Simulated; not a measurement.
## HfGa15O24 (charge +1): geometry relaxation (part 1 of 3)

- system: HfGa15O24 (defect cell, 40 atoms in the cell, total charge +1)
- method: DFT PBE, scalar-relativistic, plane waves, PAW, no spin polarisation

The structure derives from a Materials Project entry. It belongs to a series of runs on one base structure; here: Hf_Ga, charge +1, atoms relaxed at the host's cell.

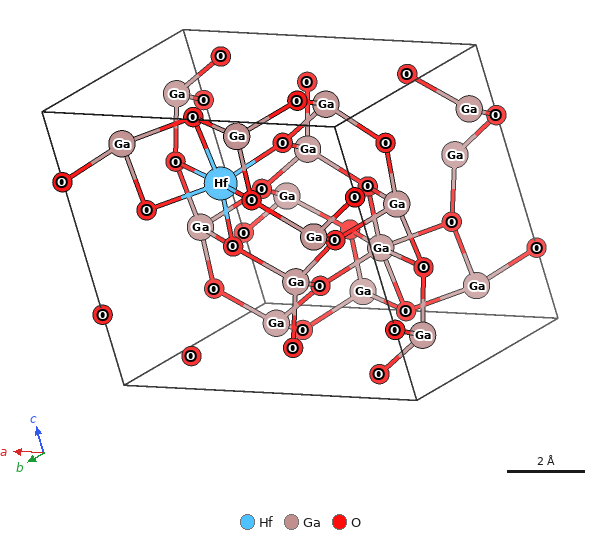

Fig. 1: The starting structure (ball-and-stick view of the cell of the calculation, seen at an oblique angle).

Input file
```yaml
crystal:
  lattice:
    - [-4.8290928131, -1.5416333309, -5.7151521872]
    - [-6.2270641294, 4.6248999927, -0.0062291728]
    - [1.3979713164, 6.1665333236, -5.7089230144]
  atoms:
    - { symbol: Hf, position: [0.6444061434, 0.6702054068, 0.6585349115] }
    - { symbol: Ga, position: [0.9080415545, 0.4132845256, 0.407050062] }
    - { symbol: Ga, position: [0.1522761176, 0.1676271519, 0.1614687427] }
    - { symbol: Ga, position: [0.3959099916, 0.9202829488, 0.9193470733] }
    - { symbol: Ga, position: [0.6011378992, 0.0825891653, 0.0894226038] }
    - { symbol: Ga, position: [0.851021901, 0.8346425891, 0.8418187808] }
    - { symbol: Ga, position: [0.1057061653, 0.5813597102, 0.5868575477] }
    - { symbol: Ga, position: [0.3515178986, 0.3307543985, 0.3375884935] }
    - { symbol: Ga, position: [0.4597937906, 0.7159805169, 0.3228744787] }
    - { symbol: Ga, position: [0.7163053672, 0.4628949734, 0.0812021931] }
    - { symbol: Ga, position: [0.966308517, 0.2145771678, 0.832056574] }
    - { symbol: Ga, position: [0.2043259918, 0.9706654186, 0.5777456196] }
    - { symbol: Ga, position: [0.7896154839, 0.041791881, 0.4157874422] }
    - { symbol: Ga, position: [0.036166835, 0.7840332106, 0.1715516216] }
    - { symbol: Ga, position: [0.2769839968, 0.5310471867, 0.9268686783] }
    - { symbol: Ga, position: [0.5348023816, 0.2746964966, 0.6713153645] }
    - { symbol: O, position: [0.4936456251, 0.4846516557, 0.7599173248] }
    - { symbol: O, position: [0.7509284806, 0.2468724046, 0.5055451895] }
    - { symbol: O, position: [0.0057989022, 0.991890693, 0.2552575848] }
    - { symbol: O, position: [0.2503262133, 0.7425153239, 0.0048177346] }
    - { symbol: O, position: [0.7488292304, 0.2582467009, 0.9933823764] }
    - { symbol: O, position: [0.9966111048, 0.0098831382, 0.7457930829] }
    - { symbol: O, position: [0.2569767132, 0.7542023087, 0.49805764] }
    - { symbol: O, position: [0.4995571538, 0.5054414788, 0.2427432493] }
    - { symbol: O, position: [0.4107871453, 0.9366429462, 0.1505303466] }
    - { symbol: O, position: [0.6622524463, 0.6840542653, 0.9044501213] }
    - { symbol: O, position: [0.9147245908, 0.4331587924, 0.6525281264] }
    - { symbol: O, position: [0.1608571639, 0.1861033259, 0.3999402565] }
    - { symbol: O, position: [0.8425720444, 0.8208895707, 0.5948741534] }
    - { symbol: O, position: [0.0884212489, 0.5650106378, 0.3506926018] }
    - { symbol: O, position: [0.3399060825, 0.3124314213, 0.1010505556] }
    - { symbol: O, position: [0.5898016462, 0.0595265207, 0.8494953579] }
    - { symbol: O, position: [0.0698761996, 0.6008678944, 0.8178483803] }
    - { symbol: O, position: [0.3234936426, 0.3466093541, 0.5681045949] }
    - { symbol: O, position: [0.5741664547, 0.0958136441, 0.321322144] }
    - { symbol: O, position: [0.8226666745, 0.8488841968, 0.0713493974] }
    - { symbol: O, position: [0.1787355369, 0.1561368141, 0.9300638962] }
    - { symbol: O, position: [0.4158725431, 0.9111906123, 0.6825942487] }
    - { symbol: O, position: [0.6781542379, 0.6505206536, 0.4204310043] }
    - { symbol: O, position: [0.930718884, 0.4020228989, 0.1777204448] }
  host:
    lattice:
      - [6.2270641294, -1.5416333309, 0.0062291728]
      - [6.2270641294, 1.5416333309, 0.0062291728]
      - [-1.3979713164, 0.0, 5.7089230144]
    atoms:
      - { symbol: Ga, position: [0.3414968551, 0.3414968551, 0.685823534] }
      - { symbol: Ga, position: [0.6585031449, 0.6585031449, 0.314176466] }
      - { symbol: Ga, position: [0.9100739519, 0.9100739519, 0.2052722452] }
      - { symbol: Ga, position: [0.0899260481, 0.0899260481, 0.7947277548] }
      - { symbol: O, position: [0.5039749286, 0.5039749286, 0.7433111707] }
      - { symbol: O, position: [0.4960250714, 0.4960250714, 0.2566888293] }
      - { symbol: O, position: [0.8263039786, 0.8263039786, 0.4356635101] }
      - { symbol: O, position: [0.1736960214, 0.1736960214, 0.5643364899] }
      - { symbol: O, position: [0.1635085038, 0.1635085038, 0.1092008792] }
      - { symbol: O, position: [0.8364914962, 0.8364914962, 0.8907991208] }
total_charge: 1
basis:
  ecutwfc: 420
  xc_grid: 2
kpoints:
  mp_grid: { grid: [2, 2, 2], shift: [0.5, 0.5, 0.5] }
hamiltonian:
  xc: pbe
scf:
  occupations: { method: gaussian, width: 0.02 }
output:
  forces: true
  stress: false
  eigenvalues: true
  charged_corrections:
    defect_position: [0.65096559, 0.6660407, 0.66321087]
    epsilon:
      - [11.4967, 0.0, -0.5625]
      - [0.0, 11.6406, 0.0]
      - [-0.5625, 0.0, 13.7955]
  write_density: true
  write_potential: true
  elf: true
  volumetric_format: npy
relax:
  adjacent_minimum: "off"
  f_tol: 0.03
  max_steps: 40
```

Run on 8 threads of Arm Neoverse V1, 24 GiB of memory available, shared host.

Launched with:
```bash
dft run input.yaml --threads 8 --pin off --max-ram 16384MiB --backend cpu --events-out ev --progress --plain --runs-dir out
```

Output
```
Engine: dft, aarch64-unknown-linux-gnu
Pseudopotentials: kind: paw
Pseudopotential: Hf, paw, valence charge 26, recommended cutoff 420 eV (normal), Hf.paw
Pseudopotential: Ga, paw, valence charge 13, recommended cutoff 420 eV (normal), Ga.paw
Pseudopotential: O, paw, valence charge 6, recommended cutoff 420 eV (normal), O.paw
Functional definition: PBE
  parameter kappa = 0.804
  parameter beta = 0.06672455060314922
  exchange = pbe_x(kappa = kappa, mu = beta*pi^2/3)
  correlation = pbe_c(beta = beta)
Crystal: 40 atoms, lattice volume = 438.546 Å³
Basis set: ecut = 420 eV, 8573 PW (Γ), exchange–correlation on 108×108×120 points (8 copies of the dense FFT grid, shifted against one another)
Bands: 222, of which v1, the nominal top of the filled ones, is band 182 counted from 1 (181 counted from 0)
Symmetry: 1 space group operations
Space group: P1 (ITA 1), of the structure as read, at distance tolerance 7.6e-5 Å
k-points: 4 of 8 (time reversal used)
Non-local potential: Hf, projectors of the file, l = 0: 3, l = 1: 2, l = 2: 2, l = 3: 3
Non-local potential: Ga, projectors of the file, l = 0: 2, l = 1: 2, l = 2: 3, l = 3: 1
Non-local potential: O, projectors of the file, l = 0: 2, l = 1: 2, l = 2: 1
PAW form: soft (Blöchl's): semilocal exchange-correlation on the pseudo side does not see the compensation charge
PAW one-centre angular grid: Hf, 590 points (default); XC on 64 Gauss nodes
PAW one-centre angular grid: Ga, 590 points (default); XC on 64 Gauss nodes
PAW one-centre angular grid: O, 110 points (default); XC on 64 Gauss nodes
Initial density: superposition of atomic densities (neutral atoms scaled as one to the charged cell's electrons: chi_scale 0, normalization atom), corrected by the library's trained network
Initial wavefunctions: pseudopotential atomic-orbital guess
Functional: x = pbe(κ = 0.804, μ = 0.2195149727645171), c = pbe(β = 0.06672455060314922)
SCF iter   1: F=—  HF=-86113.303903 eV  |F-HF|=—  |Δ(HF+E_count)|=         —  Δρ=1.22e-2  dr2=3.90e-1  ethr=1.77e-3  ⟨swp⟩=6.0  Hψ=3185  notcnv=0  defer=14
preconditioner: auto → Resta (q_TF=auto, 2.645 Å⁻¹)  ε∞=4.7  [insulator: Δε(μ)=3.134 eV  Ē_g=17.572 eV  σ=0.020 eV  W_gap=1.00  n_scr=140 (ndim 8)  ℏωp=33.7 eV  f_vac=0.019  D(μ)=0.00/eV (n_scr^D=0)  ε∞_Penn≈4.7]
SCF iter   2: F=—  HF=-86113.163003 eV  |F-HF|=—  |Δ(HF+E_count)|=   1.41e-1  Δρ=4.31e-3  dr2=6.29e-2  ethr=1.07e-4  ⟨swp⟩=2.5  Hψ=1782  notcnv=0  defer=134
SCF iter   3: F=—  HF=-86113.131474 eV  |F-HF|=—  |Δ(HF+E_count)|=   3.15e-2  Δρ=1.71e-3  dr2=1.29e-2  ethr=1.73e-5  ⟨swp⟩=2.0  Hψ=1508  notcnv=0  defer=134
SCF iter   4: F=—  HF=-86113.128300 eV  |F-HF|=—  |Δ(HF+E_count)|=   3.17e-3  Δρ=5.78e-4  dr2=1.45e-3  ethr=3.55e-6  ⟨swp⟩=2.0  Hψ=1642  notcnv=0  defer=134
SCF iter   5: F=—  HF=-86113.129650 eV  |F-HF|=—  |Δ(HF+E_count)|=   1.35e-3  Δρ=4.13e-4  dr2=4.73e-4  ethr=3.98e-7  ⟨swp⟩=2.0  Hψ=1482  notcnv=0  defer=134
SCF iter   6: F=—  HF=-86113.129508 eV  |F-HF|=—  |Δ(HF+E_count)|=   1.42e-4  Δρ=8.47e-5  dr2=2.88e-5  ethr=1.30e-7  ⟨swp⟩=2.8  Hψ=1484  notcnv=0  defer=134
SCF iter   7: F=-86113.129515 eV  HF=-86113.129511 eV  |F-HF|=4.79e-6  |Δ(HF+E_count)|=   2.85e-6  Δρ=4.55e-5  dr2=1.07e-5  ethr=6.18e-9  ⟨swp⟩=15.2  Hψ=8975  notcnv=0
SCF 1 converged in 7 iterations: F = -86113.129515 eV  dr2 = 1.07e-5
  greatest PAW one-centre occupation: 0.999 electrons in one spin orbital (limit 2), on the Hf atom at site 0 (counted from 0), in its partial waves of l = 0
relax step   1: F+E_penalty+E_count = -86113.12951531 eV  Δ(F+E_penalty+E_count) = +0.000e0 eV  max|allowed force component| = 1.723e-1 eV/Å  Δτ_max = 0.0000 Å  (7 SCF iters, dr2 threshold 2.25e-5 eV, accepted)
Initial density: handed on by an earlier stage of this run
Initial wavefunctions: those handed on with the density
iter 1 solved again at ethr=1.45e-6 eV; its pass at ethr=3.10e-3 eV (dr2=5.26e-3 eV) is discarded
SCF iter   1: F=—  HF=-86113.136897 eV  |F-HF|=—  |Δ(HF+E_count)|=         —  Δρ=1.72e-3  dr2=5.28e-3  ethr=1.45e-6  ⟨swp⟩=1.2  Hψ=2081  notcnv=0  defer=131
preconditioner: auto → Resta (q_TF=auto, 2.645 Å⁻¹)  ε∞=4.8  [insulator: Δε(μ)=3.143 eV  Ē_g=17.388 eV  σ=0.020 eV  W_gap=1.00  n_scr=140 (ndim 8)  ℏωp=33.7 eV  f_vac=0.022  D(μ)=0.00/eV (n_scr^D=0)  ε∞_Penn≈4.8]
SCF iter   2: F=—  HF=-86113.135609 eV  |F-HF|=—  |Δ(HF+E_count)|=   1.29e-3  Δρ=8.20e-4  dr2=1.09e-3  ethr=1.45e-6  ⟨swp⟩=2.0  Hψ=1507  notcnv=0  defer=131
SCF iter   3: F=—  HF=-86113.135940 eV  |F-HF|=—  |Δ(HF+E_count)|=   3.31e-4  Δρ=1.96e-4  dr2=1.28e-4  ethr=3.00e-7  ⟨swp⟩=2.0  Hψ=1511  notcnv=0  defer=131
SCF iter   4: F=—  HF=-86113.135932 eV  |F-HF|=—  |Δ(HF+E_count)|=   7.72e-6  Δρ=6.36e-5  dr2=1.95e-5  ethr=3.52e-8  ⟨swp⟩=2.0  Hψ=1485  notcnv=0  defer=131
SCF iter   5: F=—  HF=-86113.135934 eV  |F-HF|=—  |Δ(HF+E_count)|=   2.05e-6  Δρ=2.90e-5  dr2=3.44e-6  ethr=5.36e-9  ⟨swp⟩=2.0  Hψ=1485  notcnv=0  defer=131
SCF iter   6: F=-86113.135933 eV  HF=-86113.135933 eV  |F-HF|=8.18e-8  |Δ(HF+E_count)|=   7.23e-7  Δρ=8.95e-6  dr2=4.44e-7  ethr=5.10e-10  ⟨swp⟩=13.8  Hψ=7817  notcnv=0
SCF 2 converged in 6 iterations: F = -86113.135933 eV  dr2 = 4.44e-7
relax step   2: F+E_penalty+E_count = -86113.13593341 eV  Δ(F+E_penalty+E_count) = -6.418e-3 eV  max|allowed force component| = 6.412e-2 eV/Å  Δτ_max = 0.0103 Å  (6 SCF iters, dr2 threshold 1.86e-6 eV, accepted)
SCF iter   1: F=—  HF=-86113.137188 eV  |F-HF|=—  |Δ(HF+E_count)|=         —  Δρ=1.00e-3  dr2=1.78e-3  ethr=5.58e-6  ⟨swp⟩=2.0  Hψ=1798  notcnv=0  defer=130
preconditioner: auto → Resta (q_TF=auto, 2.645 Å⁻¹)  ε∞=4.8  [insulator: Δε(μ)=3.150 eV  Ē_g=17.392 eV  σ=0.020 eV  W_gap=1.00  n_scr=140 (ndim 8)  ℏωp=33.7 eV  f_vac=0.023  D(μ)=0.00/eV (n_scr^D=0)  ε∞_Penn≈4.8]
SCF iter   2: F=—  HF=-86113.136772 eV  |F-HF|=—  |Δ(HF+E_count)|=   4.15e-4  Δρ=4.73e-4  dr2=3.60e-4  ethr=4.90e-7  ⟨swp⟩=2.0  Hψ=1770  notcnv=0  defer=130
SCF iter   3: F=—  HF=-86113.136737 eV  |F-HF|=—  |Δ(HF+E_count)|=   3.53e-5  Δρ=1.25e-4  dr2=4.76e-5  ethr=9.89e-8  ⟨swp⟩=2.0  Hψ=1493  notcnv=0  defer=130
SCF iter   4: F=—  HF=-86113.137215 eV  |F-HF|=—  |Δ(HF+E_count)|=   4.78e-4  Δρ=3.88e-5  dr2=6.79e-6  ethr=1.31e-8  ⟨swp⟩=2.0  Hψ=1456  notcnv=0  defer=130
SCF iter   5: F=—  HF=-86113.137216 eV  |F-HF|=—  |Δ(HF+E_count)|=   6.34e-7  Δρ=1.85e-5  dr2=1.32e-6  ethr=1.87e-9  ⟨swp⟩=2.0  Hψ=1474  notcnv=0  defer=130
SCF iter   6: F=—  HF=-86113.137215 eV  |F-HF|=—  |Δ(HF+E_count)|=   2.18e-7  Δρ=5.33e-6  dr2=1.45e-7  ethr=3.64e-10  ⟨swp⟩=2.0  Hψ=1486  notcnv=0  defer=130
SCF iter   7: F=-86113.137216 eV  HF=-86113.137216 eV  |F-HF|=7.06e-9  |Δ(HF+E_count)|=   4.34e-8  Δρ=2.54e-6  dr2=2.92e-8  ethr=2.75e-11  ⟨swp⟩=12.0  Hψ=5958  notcnv=0
SCF 3 converged in 7 iterations: F = -86113.137216 eV  dr2 = 2.92e-8
relax step   3: F+E_penalty+E_count = -86113.13721551 eV  Δ(F+E_penalty+E_count) = -1.282e-3 eV  max|allowed force component| = 2.095e-2 eV/Å  Δτ_max = 0.0061 Å  (7 SCF iters, accepted)
```

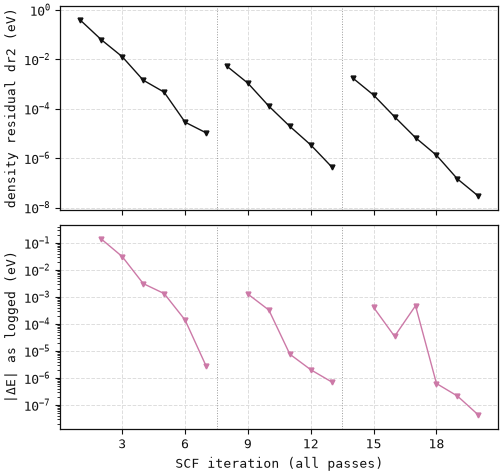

Fig. 2: Convergence of the self-consistent field: density residual dr2 and size of the energy change against the SCF iteration. The dotted lines part the SCF passes of the relaxation: geometry steps, rejected trials and re-solves on a re-selected basis. The passes take 7, 6 and 7 iterations.

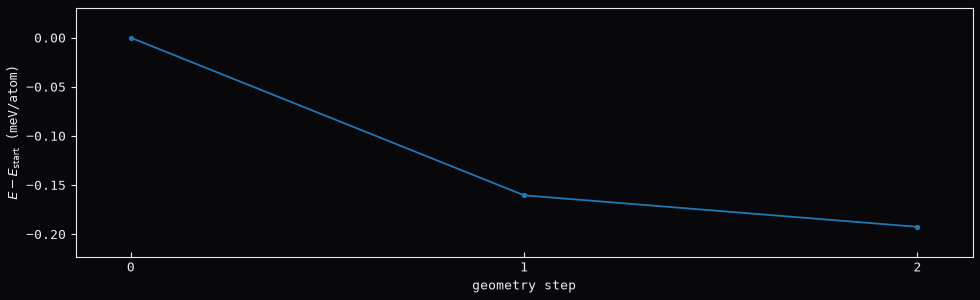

Fig. 3: Progress of the relaxation, step by step (the first geometry is step 0 here and step 1 in the log). Over 2 geometry steps the energy falls by 0.2 meV per atom. The largest force component goes from 0.17 to 0.021 eV/Å. The atom that moves furthest is O37 (0.013 Å). By element the largest moves are O 0.013 Å, Hf 0.010 Å, Ga 0.010 Å. The cell doesn't change. Among the contacts that change: Hf1–O29 2.128 → 2.134 Å, Ga14–O19 1.865 → 1.860 Å, Hf1–O26 2.170 → 2.175 Å, Hf1–O38 2.026 → 2.030 Å. (Atoms are counted from 1 in the order of the input.)

```
SCF converged after 7 iterations
Free energy (F): -86113.137216 eV
Harris-Foulkes:  -86113.137216 eV  (|F-HF|=7.06e-9)
Internal energy: -86113.137216 eV  (E = F + TS)
E sigma→0 (E₀):  -86113.137216 eV
Fermi energy:    9.686497 eV
--- Per-component energies (eV) ---
  E_band       = -573.933245
  E_kinetic    = 6355.817718
  E_local      = -41379.354655  (includes V_loc(G=0)·N_el)
  E_nonlocal   = 6403.625379
  E_hartree    = 18620.075851
  E_xc         = -3068.132792
  E_vxc        = -3351.695119  (∫ρ·V_xc dr)
  E_paw        = -40697.320987  (= ΣΔE_a)
  E_vpaw       = -5842.529173  (= ΣTr[D̂ρ^β])
  E_aug_tail   = 0.057405  (compensation charges beyond the density's cutoff)
  E_ewald      = -32347.905134
  E_smearing   = -0.000000  (= −TS)
  E_closure    = 0.000000  (closes the sum)
  E_deformation_potential = 17.123827  (in the stress; not in F)
  Σ components = -86113.137216   (vs F -86113.137216, Δ=0.00e0)
```

Cost: the PBE relaxation behind this (40 atoms in its input) took 47 s on 8 threads of Arm Neoverse V1. The machine was shared with other jobs. The program was a development build.
